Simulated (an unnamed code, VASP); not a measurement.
## Cross-check of FeP between VASP and the unnamed code

Aim: how closely do two programs agree when they are given the same cell, functional and k mesh?

Main program and level: unnamed code; plane waves, with VASP 6.6.1 beside it; relaxation of the atoms at LDA, DFT+U.

### Step 1. The starting structure

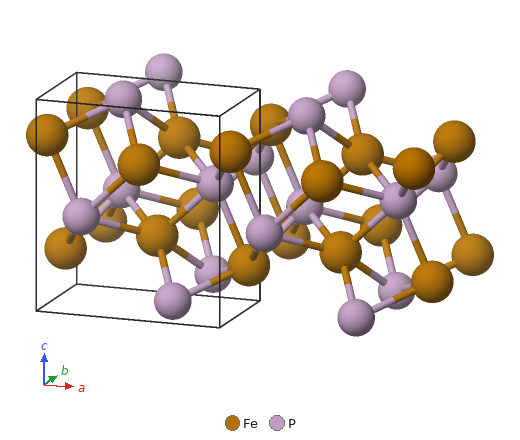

The cell as given, slightly off an axis (iron orange, phosphorus pink). 2×2×1 cells are drawn. Some periodic images of atoms are drawn too.

Structure file:

```
Fe P
1.0
     5.18700    0.00000    0.00000
     0.00000    3.09300    0.00000
     0.00000    0.00000    5.79300
Fe P
4 4
Direct
  0.49500 0.75000 0.30000
  0.50500 0.25000 0.70000
  0.00500 0.25000 0.80000
  0.99500 0.75000 0.20000
  0.31000 0.75000 0.93000
  0.69000 0.25000 0.07000
  0.19000 0.25000 0.43000
  0.81000 0.75000 0.57000
```

### Step 2. VASP: relaxation of the atoms, LDA, DFT+U

A relaxation sums small force errors into a geometry.

Lines of VASP's logs that name or quote its potential files are left out.

Input file INCAR:

```
SYSTEM = FeP
PREC = Accurate
ENCUT = 450
EDIFF = 1E-07
NELM = 100
ISMEAR = 1
SIGMA = 0.15
LREAL = .FALSE.
ALGO = Normal
GGA = CA
NBANDS = 38
ISPIN = 2
MAGMOM = 3 3 3 3 0 0 0 0
LDAU = .TRUE.
LDAUTYPE = 2
LDAUL = 2 -1
LDAUU = 5.3 0
LDAUJ = 0 0
LDAUPRINT = 1
LASPH = .TRUE.
LMAXMIX = 4
LORBIT = 11
LWAVE = .FALSE.
LCHARG = .FALSE.
KPAR = 4
IBRION = 2
NSW = 50
ISIF = 2
EDIFFG = -0.002
```

Input file POSCAR:

```
FeP
1.0
    5.1870000000      0.0000000000      0.0000000000
    0.0000000000      3.0930000000      0.0000000000
    0.0000000000      0.0000000000      5.7930000000
Fe P
4 4
Direct
    0.4950000000      0.7500000000      0.3000000000
    0.5050000000      0.2500000000      0.7000000000
    0.0050000000      0.2500000000      0.8000000000
    0.9950000000      0.7500000000      0.2000000000
    0.3100000000      0.7500000000      0.9300000000
    0.6900000000      0.2500000000      0.0700000000
    0.1900000000      0.2500000000      0.4300000000
    0.8100000000      0.7500000000      0.5700000000
```

Input file KPOINTS:

```
Automatic mesh
0
Gamma
8 12 6
0 0 0
```

The projector-augmented-wave data sets are Fe and P (LDA family, release 64).

The run is started by

```bash
$ mpirun -np 4 vasp_std
```

Numbers of over 12 decimals in the logs are rounded to 6 here.

The program printed:

```text
[banner, memory and clock lines left out]
running    4 mpi-ranks, on    1 nodes
 distrk:  each k-point on    1 cores,    4 groups
 distr:  one band on    1 cores,    1 groups

 POSCAR found type information on POSCAR FeP
 POSCAR found :  2 types and       8 ions
 LDA part: xc-table for (Slater(with rela. corr.)+CA(PZ))
 , standard interpolation
 POSCAR, INCAR and KPOINTS ok, starting setup
 FFT: planning ... GRIDC
 FFT: planning ... GRID_SOFT
 FFT: planning ... GRID
 WAVECAR not read
 entering main loop
       N       E                     dE             d eps       ncg     rms          rms(c)
DAV:   1     0.410901975011E+03    0.41090E+03   -0.20118E+04 21280   0.142E+03
DAV:   2    -0.680294668105E+01   -0.41770E+03   -0.39927E+03 21286   0.348E+02
DAV:   3    -0.492835092949E+02   -0.42481E+02   -0.39912E+02 25944   0.130E+02
DAV:   4    -0.512638270489E+02   -0.19803E+01   -0.19527E+01 29376   0.283E+01
DAV:   5    -0.513237315669E+02   -0.59905E-01   -0.59827E-01 29490   0.451E+00    0.381E+01
DAV:   6    -0.511398870272E+02    0.18384E+00   -0.72767E+01 28940   0.125E+02    0.257E+01
DAV:   7    -0.461042507055E+02    0.50356E+01   -0.29721E+01 24800   0.904E+01    0.150E+01
DAV:   8    -0.463659899830E+02   -0.26174E+00   -0.32356E+00 27882   0.956E+00    0.654E+00
DAV:   9    -0.463884410168E+02   -0.22451E-01   -0.96826E-01 32198   0.904E+00    0.182E+00
DAV:  10    -0.465610823795E+02   -0.17264E+00   -0.36323E-01 33056   0.363E+00    0.173E+00
DAV:  11    -0.466563863845E+02   -0.95304E-01   -0.94910E-02 32618   0.229E+00    0.150E+00
DAV:  12    -0.468465756829E+02   -0.19019E+00   -0.56196E-01 33724   0.609E+00    0.761E-01
DAV:  13    -0.468658018430E+02   -0.19226E-01   -0.56903E-02 30022   0.281E+00    0.500E-01
DAV:  14    -0.468740881339E+02   -0.82863E-02   -0.11490E-02 30244   0.962E-01    0.325E-01
[...]
DAV:  23    -0.468828036407E+02   -0.19379E-04   -0.51573E-05 34636   0.445E-02    0.938E-03
DAV:  24    -0.468828183766E+02   -0.14736E-04   -0.77277E-05 34596   0.564E-02    0.651E-03
DAV:  25    -0.468828255067E+02   -0.71301E-05   -0.64002E-05 33920   0.500E-02    0.438E-03
DAV:  26    -0.468828276102E+02   -0.21036E-05   -0.17690E-05 32442   0.325E-02    0.256E-03
DAV:  27    -0.468828280359E+02   -0.42564E-06   -0.24133E-06 23326   0.126E-02    0.198E-03
DAV:  28    -0.468828282700E+02   -0.23415E-06   -0.73771E-07 17486   0.539E-03    0.115E-03
DAV:  29    -0.468828284214E+02   -0.15136E-06   -0.89769E-07 19874   0.537E-03    0.671E-04
DAV:  30    -0.468828284637E+02   -0.42367E-07   -0.27363E-07 15100   0.329E-03
   1 F= -.46882828E+02 E0= -.46883655E+02  d E =-.468828E+02  mag=     7.5336
[... from here on, the cycles between the ionic steps are left out ...]
   3 F= -.46977217E+02 E0= -.46976733E+02  d E =-.943888E-01  mag=     8.2809
   4 F= -.46991363E+02 E0= -.46990708E+02  d E =-.141461E-01  mag=     8.3926
   5 F= -.46991610E+02 E0= -.46990955E+02  d E =-.143923E-01  mag=     8.4083
   6 F= -.46994706E+02 E0= -.46994150E+02  d E =-.309680E-02  mag=     8.4920
   7 F= -.46994740E+02 E0= -.46994200E+02  d E =-.313060E-02  mag=     8.5014
   8 F= -.46994851E+02 E0= -.46994311E+02  d E =-.110615E-03  mag=     8.5027
 trial-energy change:   -0.000111  1 .order   -0.000110   -0.000183   -0.000037
 step:   2.0727(harm=  2.0819)  dis= 0.00232  next Energy=   -46.994855 (dE=-0.115E-03)
 bond charge predicted
       N       E                     dE             d eps       ncg     rms          rms(c)
DAV:   1    -0.469948410638E+02    0.95904E-05   -0.37185E-03 21304   0.272E-01    0.368E-02
DAV:   2    -0.469948541165E+02   -0.13053E-04   -0.36434E-05 29532   0.481E-02    0.180E-02
DAV:   3    -0.469948560894E+02   -0.19729E-05   -0.18449E-06 28162   0.120E-02    0.535E-03
DAV:   4    -0.469948559984E+02    0.90969E-07   -0.54786E-07 23102   0.668E-03
   9 F= -.46994856E+02 E0= -.46994316E+02  d E =-.115866E-03  mag=     8.5031
 curvature:  -1.04 expect dE=-0.147E-05 dE for cont linesearch -0.505E-07
 trial: gam=-0.00776 g(F)=  0.141E-05 g(S)=  0.000E+00 ort = 0.231E-05 (trialstep = 0.174E+01)
 search vector abs. value=  0.138E-05
 reached required accuracy - stopping structural energy minimisation
```

Hardware: 4 MPI ranks of Intel Xeon 6975P-C (Granite Rapids), shared host.

From OUTCAR (step 2):

```text
ion  position               nearest neighbor table
   1  0.495  0.750  0.300-   8 2.26   6 2.28   6 2.28   7 2.34   7 2.34   5 2.35   4 2.66   4 2.66
                             2 2.79   2 2.79
   2  0.505  0.250  0.700-   7 2.26   5 2.28   5 2.28   8 2.34   8 2.34   6 2.35   3 2.66   3 2.66
                             1 2.79   1 2.79
   3  0.005  0.250  0.800-   6 2.26   8 2.28   8 2.28   5 2.34   5 2.34   7 2.35   2 2.66   2 2.66
                             4 2.79   4 2.79
   4  0.995  0.750  0.200-   5 2.26   7 2.28   7 2.28   6 2.34   6 2.34   8 2.35   1 2.66   1 2.66
                             3 2.79   3 2.79
   5  0.310  0.750  0.930-   4 2.26   2 2.28   2 2.28   3 2.34   3 2.34   1 2.35   6 2.63   6 2.63

  LATTYP: Found a simple orthorhombic cell.
 ALAT       =     3.0930000000
 B/A-ratio  =     1.6770126091
 C/A-ratio  =     1.8729388943

 Subroutine GETGRP returns: Found  8 space group operations
 (whereof  2 operations were pure point group operations)

The static configuration has the point symmetry S_2 .
 The point group associated with its full space group is D_2h.

 Found    140 irreducible k-points:

   k-points           NKPTS =    140   k-points in BZ     NKDIM =    140   number of bands    NBANDS=     38

   dimension x,y,z NGX =    36 NGY =   24 NGZ =   40
   dimension x,y,z NGXF=    72 NGYF=   48 NGZF=   80

   ENCUT  =  450.0 eV  33.07 Ry    5.75 a.u.   8.97  5.35 10.02*2*pi/ulx,y,z

   NELECT =      52.0000    total number of electrons

 k-points in reciprocal lattice and weights: Automatic mesh
   0.00000000  0.00000000  0.00000000       0.002
   0.12500000  0.00000000  0.00000000       0.003
   0.25000000  0.00000000  0.00000000       0.003
   0.37500000  0.00000000  0.00000000       0.003
   0.50000000  0.00000000  0.00000000       0.002
   0.00000000  0.08333333  0.00000000       0.003
   0.12500000  0.08333333  0.00000000       0.007
   0.25000000  0.08333333  0.00000000       0.007
   0.37500000  0.08333333  0.00000000       0.007
[...]
o =  0.9341  v =  0.0000  0.0000 -0.8831 -0.2574  0.3923  0.0000  0.0000  0.0000  0.0000  0.0000      0.0000  0.0000  0.0000  0.0000  0.0000  0.0000  0.0000  0.0000  0.0000  0.0000
  o =  0.9418  v =  0.0000 -0.0000 -0.2687 -0.4079 -0.8726  0.0000  0.0000  0.0000  0.0000  0.0000      0.0000  0.0000  0.0000  0.0000  0.0000  0.0000  0.0000  0.0000  0.0000  0.0000

 average (electrostatic) potential at core
       1 -40.3563       2 -40.3563       3 -40.3563       4 -40.3563       5 -80.9378
       6 -80.9378       7 -80.9378       8 -80.9378

 E-fermi :   9.4036

 spin component 1
 k-point     1 :       0.0000    0.0000    0.0000
  band No.  band energies     occupation
    ...
     26       6.4341      1.00000
     27       6.7274      1.00000
     28       7.8321      1.00000
     29       8.2802      1.00000
     30       8.5669      1.00000
     31      11.0730     -0.00000
     32      11.6402     -0.00000
     33      12.1327     -0.00000
     34      12.2265     -0.00000
     35      12.3075     -0.00000
    ...

 k-point     2 :       0.1250    0.0000    0.0000
  band No.  band energies     occupation
    ...
     26       6.5086      1.00000
     27       6.5631      1.00000
     28       8.0360      1.00000
     29       8.4415      1.00000
     30       8.9633      1.00013
     31      11.0233     -0.00000
     32      11.6663     -0.00000
     33      11.8500     -0.00000
     34      12.2108     -0.00000
     35      12.2465     -0.00000
    ...

 k-point     3 :       0.2500    0.0000    0.0000
  band No.  band energies     occupation
    ...
     25       6.1815      1.00000
     26       6.2716      1.00000
     27       6.9061      1.00000
     28       8.5385      1.00000
     29       8.8413      1.00000
     30       9.8162     -0.00035
     31      10.8404     -0.00000
     32      11.0888     -0.00000
     33      11.7483     -0.00000
     34      11.9270     -0.00000
    ...

 k-point     4 :       0.3750    0.0000    0.0000
  band No.  band energies     occupation
    ...
     25       6.0281      1.00000
     26       6.1880      1.00000
     27       7.5350      1.00000
     28       9.0593      1.00275
     29       9.1838      1.02917
     30      10.4494     -0.00000
     31      10.4507     -0.00000
     32      10.7085     -0.00000
     33      11.4964     -0.00000
     34      11.7696     -0.00000
    ...

 k-point     5 :       0.5000    0.0000    0.0000
  band No.  band energies     occupation
    ...
     24       5.6703      1.00000
     25       6.1031      1.00000
     26       6.1031      1.00000
     27       8.3843      1.00000
     28       8.3843      1.00000
     29       9.8602     -0.00007
     30       9.8602     -0.00007
     31      10.7432     -0.00000
     32      10.7432     -0.00000
     33      11.5523     -0.00000
    ...

 k-point     6 :       0.0000    0.0833    0.0000
  band No.  band energies     occupation
    ...
     26       6.4950      1.00000
     27       6.7883      1.00000
     28       7.2565      1.00000
     29       8.4880      1.00000
     30       8.5789      1.00000
     31      10.1853     -0.00000
     32      11.3555     -0.00000
     33      12.1201     -0.00000
     34      12.3938     -0.00000
     35      12.7971      0.00000
    ...

  Total        3.0308935      1.8525974      0.7563394     -0.0000000      0.0000000      0.0000000
  in kB       52.2494301     31.9368390     13.0384987     -0.0000000      0.0000000      0.0000000
  external PRESSURE =      32.4082559 kB  Pullay stress =       0.0000000 kB

  energy-cutoff  :      450.00
  volume of cell :       92.94
      direct lattice vectors                 reciprocal lattice vectors
     5.187000000  0.000000000  0.000000000     0.192789666  0.000000000  0.000000000
     0.000000000  3.093000000  0.000000000     0.000000000  0.323310702  0.000000000
     0.000000000  0.000000000  5.793000000     0.000000000  0.000000000  0.172622130

 POSITION                                       TOTAL-FORCE (eV/Angst)
 -----------------------------------------------------------------------------------
      2.54595      2.31975      1.82585        -0.000430      0.000000     -0.001927
      2.64105      0.77325      3.96715         0.000430     -0.000000      0.001927
      0.04755      0.77325      4.72235         0.000430      0.000000     -0.001927
      5.13945      2.31975      1.07065        -0.000430      0.000000      0.001927
      1.67870      2.31975      5.37451         0.001589     -0.000000      0.000933
      3.50830      0.77325      0.41849        -0.001589      0.000000     -0.000933
      0.91480      0.77325      2.47801        -0.001589      0.000000      0.000933
      4.27220      2.31975      3.31499         0.001589      0.000000     -0.000933
 -----------------------------------------------------------------------------------
    total drift:                                0.000000      0.000000      0.000000

  FREE ENERGIE OF THE ION-ELECTRON SYSTEM (eV)
  ---------------------------------------------------
  free  energy   TOTEN  =       -46.9948559984 eV

  energy  without entropy=      -46.9932346110  energy(sigma->0) =      -46.99431554

 reached required accuracy - stopping structural energy minimisation

 total charge
# of ion       s       p       d       tot
------------------------------------------
    1        0.431   0.625   6.604   7.660
    2        0.431   0.625   6.604   7.660
    3        0.431   0.625   6.604   7.660
    4        0.431   0.625   6.604   7.660
    5        1.047   1.444   0.000   2.491
    6        1.047   1.444   0.000   2.491
    7        1.047   1.444   0.000   2.491
    8        1.047   1.444   0.000   2.491
--------------------------------------------------
tot          5.913   8.276  26.417  40.606

 magnetization (x)
# of ion       s       p       d       tot
------------------------------------------
    1        0.004  -0.008   2.395   2.391
    2        0.004  -0.008   2.395   2.391
    3        0.004  -0.008   2.395   2.391
    4        0.004  -0.008   2.395   2.391
    5        0.008  -0.115   0.000  -0.107
    6        0.008  -0.115   0.000  -0.107
    7        0.008  -0.115   0.000  -0.107
    8        0.008  -0.115   0.000  -0.107
--------------------------------------------------
tot          0.046  -0.491   9.582   9.138

[... 6 further parts left out ...]
```

(Continued in part 2 of 2.)

[Lines on the potential files, build, host, timing and source positions are cut from VASP's logs without a mark.]

[Logs are printed without paths, hosts, clocks, repeated set-up lines and the standing remarks that a program may print on its own settings, such as how far it seeks lower states.]

[Hosts, paths, dates, database ids (printed as entryN), source tags and the programs' standing remarks are cut or masked in the printed files.]
